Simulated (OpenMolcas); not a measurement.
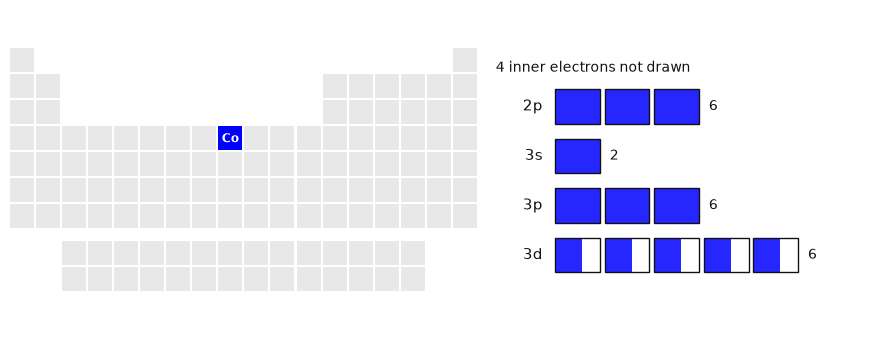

*Left, the place of cobalt in the periodic table; right, the outer shells of the leading configuration of the lowest level: a box for each of the 2l + 1 orbitals, shaded by the share of the shell that is filled, with the electron count at the right.*

# Multiconfigurational calculation: Co³⁺ (part 1 of 2)

System: Co³⁺, among 4 point charges of −3 e at 2.04 Å, tetrahedron (Td), whose field is part of the energies.
Method: state-averaged CASSCF, active space 6 electrons in the shell 3d, basis ANO-RCC-VDZP, DKH2 scalar Hamiltonian, spin-orbit coupling by RASSI with atomic mean-field integrals (OpenMolcas).

The program's output (extracts):
```
--- SEWARD ---
Basis set label: CO.ANO-RCC...5S4P2D1F.

      Electronic valence basis set:
      ------------------
      Associated Effective Charge  27.000000 au
      Associated Actual Charge     27.000000 au
      Nuclear Model: Point charge

      Shell  nPrim  nBasis  Cartesian Spherical Contaminant
         s      21       5        X
         p      15       4        X
         d      10       2                 X
         f       6       1                 X
                  Relativistic Douglas-Kroll-Hess integrals:
                    - DKH order of Hamiltonian: 2
                    - DKH order of Properties : 0
                  Atomic mean-field integrals
--- RASSCF ---
Wave function specifications:
      -----------------------------

      Number of closed shell electrons          18
      Number of electrons in active shells       6
      Max number of holes in RAS1 space          0
      Max nr of electrons in RAS3 space          0
      Number of inactive orbitals                9
      Number of active orbitals                  5
      Number of secondary orbitals              20
      Spin quantum number                      2.0
      State symmetry                             1
Orbital specifications:
      -----------------------

      Symmetry species                           1
                                                 a
      Frozen orbitals                            0
      Inactive orbitals                          9
      Active orbitals                            5
      RAS1 orbitals                              0
      RAS2 orbitals                              5
      RAS3 orbitals                              0
      Secondary orbitals                        20
      Deleted orbitals                           0
      Number of basis functions                 34
      Number of CSFs                             5
      Number of root(s) required                 5
      Iter CI   SX   CI       RASSCF       Energy    max ROT     max BLB   max BLB  Level Ln srch  Step   QN
          iter iter root      energy       change     param      element    value   shift minimum  type update
 Nr of preliminary CI iterations:   1
      Total energies have been shifted. Add                -1000.00 au
        1   1    7    0  -398.85228402    0.00E+00  -1.58E-01*  11  24 1  4.84E-01*  0.22   0.00    SX    NO
        2   1    7    0  -399.15103888   -2.99E-01* -4.11E-02    9  22 1  3.15E-01*  0.65   0.00    SX    NO
        3   1    7    0  -399.18687357   -3.58E-02* -1.81E-02    7  20 1 -6.58E-02*  0.49   0.00    SX    NO
        4   1    6    0  -399.19047595   -3.60E-03*  6.33E-03    9  22 1  3.61E-02*  0.55   0.00    SX    NO
        5   1    6    0  -399.19107556   -6.00E-04*  1.97E-03    9  22 1 -1.23E-02*  0.53   0.73    QN   YES
        6   1    5    0  -399.19118075   -1.05E-04*  4.17E-04   13  18 1  6.75E-04*  0.53   1.03    QN   YES
        7   1    5    0  -399.19118228   -1.54E-06*  2.08E-04   10  19 1  2.41E-04*  0.53   1.50    LS   YES
        8   1    5    0  -399.19118248   -1.92E-07* -4.58E-05   13  26 1 -1.57E-04*  0.53   1.00    QN   YES
        9   1    4    0  -399.19118251   -3.47E-08* -9.71E-06   11  24 1 -2.38E-05   0.53   1.12    QN   YES
       10   1    3    0  -399.19118251   -1.01E-09   1.57E-06    9  22 1 -7.04E-06   0.53   1.16    QN   YES
      Convergence after 10 iterations
       11   1    3    0  -399.19118251   -4.14E-11   1.57E-06   12  25 1  9.44E-07   0.53   1.16    QN   YES
      Natural orbitals and occupation numbers for root  1
      sym 1:   1.000000   1.000000   2.000000   1.000000   1.000000
      Natural orbitals and occupation numbers for root  2
      sym 1:   1.000000   1.000000   1.000000   1.000000   2.000000
      Natural orbitals and occupation numbers for root  3
      sym 1:   1.000000   2.000000   1.000000   1.000000   1.000000
::    RASSCF root number  1 Total energy:  -1399.19598333
::    RASSCF root number  2 Total energy:  -1399.19598333
::    RASSCF root number  3 Total energy:  -1399.18798197
::    RASSCF root number  4 Total energy:  -1399.18798197
::    RASSCF root number  5 Total energy:  -1399.18798197
--- RASSCF ---
Wave function specifications:
      -----------------------------

      Number of closed shell electrons          18
      Number of electrons in active shells       6
      Max number of holes in RAS1 space          0
      Max nr of electrons in RAS3 space          0
      Number of inactive orbitals                9
      Number of active orbitals                  5
      Number of secondary orbitals              20
      Spin quantum number                      1.0
      State symmetry                             1
Orbital specifications:
      -----------------------

      Symmetry species                           1
                                                 a
      Frozen orbitals                            0
      Inactive orbitals                          9
      Active orbitals                            5
      RAS1 orbitals                              0
      RAS2 orbitals                              5
      RAS3 orbitals                              0
      Secondary orbitals                        20
      Deleted orbitals                           0
      Number of basis functions                 34
      Number of CSFs                            45
      Number of root(s) required                45
      Iter CI   SX   CI       RASSCF       Energy    max ROT     max BLB   max BLB  Level Ln srch  Step   QN
          iter iter root      energy       change     param      element    value   shift minimum  type update
 Nr of preliminary CI iterations:   1
      Total energies have been shifted. Add                -1000.00 au
        1   1    6    0  -399.01258080    0.00E+00  -8.08E-03   10  23 1 -2.14E-02*  0.53   0.00    SX    NO
        2   1    6    0  -399.01333049   -7.50E-04*  1.35E-03    7  20 1 -1.68E-02*  0.51   0.00    SX    NO
        3   1    6    0  -399.01341404   -8.35E-05*  1.06E-03   10  23 1 -2.79E-03*  0.52   0.00    SX    NO
        4   1    5    0  -399.01342552   -1.15E-05*  2.92E-04    7  20 1 -2.17E-03*  0.51   0.00    SX    NO
        5   1    5    0  -399.01342727   -1.74E-06*  1.13E-04    7  20 1  5.94E-04*  0.52   0.73    QN   YES
        6   1    4    0  -399.01342760   -3.30E-07*  2.69E-05   10  19 1  3.82E-05   0.52   1.05    QN   YES
        7   1    4    0  -399.01342760   -6.56E-09   1.33E-05    7  20 1 -1.48E-05   0.52   1.39    QN   YES
      Convergence after  7 iterations
        8   1    4    0  -399.01342761   -7.57E-10   1.33E-05   12  25 1  1.91E-06   0.52   1.39    QN   YES
      Natural orbitals and occupation numbers for root  1
      sym 1:   0.636388   1.725798   1.615905   1.010564   1.011345
      Natural orbitals and occupation numbers for root  2
      sym 1:   1.011411   1.727677   1.613893   1.010646   0.636373
      Natural orbitals and occupation numbers for root  3
      sym 1:   1.737411   1.603405   1.011564   0.636287   1.011334
::    RASSCF root number  1 Total energy:  -1399.08083689
::    RASSCF root number  2 Total energy:  -1399.08083689
::    RASSCF root number  3 Total energy:  -1399.08083689
::    RASSCF root number  4 Total energy:  -1399.07849830
::    RASSCF root number  5 Total energy:  -1399.07849830
::    RASSCF root number  6 Total energy:  -1399.07418229
::    RASSCF root number  7 Total energy:  -1399.07418229
::    RASSCF root number  8 Total energy:  -1399.07418229
::    RASSCF root number  9 Total energy:  -1399.07277000
::    RASSCF root number 10 Total energy:  -1399.07277000
::    RASSCF root number 11 Total energy:  -1399.07277000
::    RASSCF root number 12 Total energy:  -1399.06385459
::    RASSCF root number 13 Total energy:  -1399.06385459
::    RASSCF root number 14 Total energy:  -1399.06385459
::    RASSCF root number 15 Total energy:  -1399.06055941
::    RASSCF root number 16 Total energy:  -1399.05817505
::    RASSCF root number 17 Total energy:  -1399.05817505
::    RASSCF root number 18 Total energy:  -1399.05817505
::    RASSCF root number 19 Total energy:  -1399.05309152
::    RASSCF root number 20 Total energy:  -1399.05309152
::    RASSCF root number 21 Total energy:  -1399.05309152
::    RASSCF root number 22 Total energy:  -1399.04888027
::    RASSCF root number 23 Total energy:  -1399.04579992
::    RASSCF root number 24 Total energy:  -1399.04579992
::    RASSCF root number 25 Total energy:  -1399.04579992
::    RASSCF root number 26 Total energy:  -1399.04551093
::    RASSCF root number 27 Total energy:  -1399.04551093
::    RASSCF root number 28 Total energy:  -1399.04062781
::    RASSCF root number 29 Total energy:  -1399.04062781
::    RASSCF root number 30 Total energy:  -1399.04062781
--- RASSCF ---
Wave function specifications:
      -----------------------------

      Number of closed shell electrons          18
      Number of electrons in active shells       6
      Max number of holes in RAS1 space          0
      Max nr of electrons in RAS3 space          0
      Number of inactive orbitals                9
      Number of active orbitals                  5
      Number of secondary orbitals              20
      Spin quantum number                      0.0
      State symmetry                             1
Orbital specifications:
      -----------------------

      Symmetry species                           1
                                                 a
      Frozen orbitals                            0
      Inactive orbitals                          9
      Active orbitals                            5
      RAS1 orbitals                              0
      RAS2 orbitals                              5
      RAS3 orbitals                              0
      Secondary orbitals                        20
      Deleted orbitals                           0
      Number of basis functions                 34
      Number of CSFs                            50
      Number of root(s) required                50
      Iter CI   SX   CI       RASSCF       Energy    max ROT     max BLB   max BLB  Level Ln srch  Step   QN
          iter iter root      energy       change     param      element    value   shift minimum  type update
 Nr of preliminary CI iterations:   1
      Total energies have been shifted. Add                -1000.00 au
        1   1    5    0  -398.92497319    0.00E+00   3.44E-03   14  24 1  9.02E-03*  0.51   0.00    SX    NO
        2   1    6    0  -398.92515911   -1.86E-04*  6.79E-04    7  20 1 -8.46E-03*  0.50   0.00    SX    NO
        3   1    5    0  -398.92518059   -2.15E-05* -4.66E-04    7  20 1  1.39E-03*  0.51   0.00    SX    NO
        4   1    5    0  -398.92518367   -3.08E-06*  1.47E-04    7  20 1 -1.13E-03*  0.51   0.00    SX    NO
        5   1    5    0  -398.92518416   -4.90E-07* -5.15E-05    7  20 1  3.26E-04*  0.51   0.73    QN   YES
        6   1    4    0  -398.92518426   -9.73E-08* -1.29E-05   14  17 1 -1.85E-05   0.51   1.04    QN   YES
        7   1    4    0  -398.92518426   -1.95E-09  -6.79E-06    7  20 1 -7.71E-06   0.51   1.43    QN   YES
      Convergence after  7 iterations
        8   1    4    0  -398.92518426   -2.54E-10  -6.79E-06   11  27 1  9.52E-07   0.51   1.43    QN   YES
      Natural orbitals and occupation numbers for root  1
      sym 1:   0.788608   1.586817   0.770120   1.723893   1.130562
      Natural orbitals and occupation numbers for root  2
      sym 1:   1.004252   1.723893   0.662298   1.586817   1.022740
      Natural orbitals and occupation numbers for root  3
      sym 1:   1.610025   1.788239   0.599784   1.192106   0.809845
::    RASSCF root number  1 Total energy:  -1399.02344499
::    RASSCF root number  2 Total energy:  -1399.02344499
::    RASSCF root number  3 Total energy:  -1399.02291023
::    RASSCF root number  4 Total energy:  -1399.02291023
::    RASSCF root number  5 Total energy:  -1399.02291023
::    RASSCF root number  6 Total energy:  -1399.02044124
::    RASSCF root number  7 Total energy:  -1399.01643148
::    RASSCF root number  8 Total energy:  -1399.01643148
::    RASSCF root number  9 Total energy:  -1399.01643148
::    RASSCF root number 10 Total energy:  -1399.01624289
::    RASSCF root number 11 Total energy:  -1399.01606323
::    RASSCF root number 12 Total energy:  -1399.01606323
::    RASSCF root number 13 Total energy:  -1399.01606323
::    RASSCF root number 14 Total energy:  -1399.01178971
::    RASSCF root number 15 Total energy:  -1399.01178971
::    RASSCF root number 16 Total energy:  -1399.01178971
::    RASSCF root number 17 Total energy:  -1399.00676122
::    RASSCF root number 18 Total energy:  -1399.00676122
::    RASSCF root number 19 Total energy:  -1399.00266023
::    RASSCF root number 20 Total energy:  -1399.00266023
::    RASSCF root number 21 Total energy:  -1399.00266023
::    RASSCF root number 22 Total energy:  -1398.99982079
::    RASSCF root number 23 Total energy:  -1398.97627216
::    RASSCF root number 24 Total energy:  -1398.96741803
::    RASSCF root number 25 Total energy:  -1398.96741803
::    RASSCF root number 26 Total energy:  -1398.95955924
::    RASSCF root number 27 Total energy:  -1398.95955924
::    RASSCF root number 28 Total energy:  -1398.95955924
::    RASSCF root number 29 Total energy:  -1398.92712290
::    RASSCF root number 30 Total energy:  -1398.92712290
```

(Continued in part 2.) Outcome of the run: converged.

Run time: the OpenMolcas run behind this needed 29 s (wall time) on one thread (processor not recorded). The command was `OMP_NUM_THREADS=1 MOLCAS_MEM=1689 MOLCAS_PROJECT=a pymolcas a.inp > a.log`.
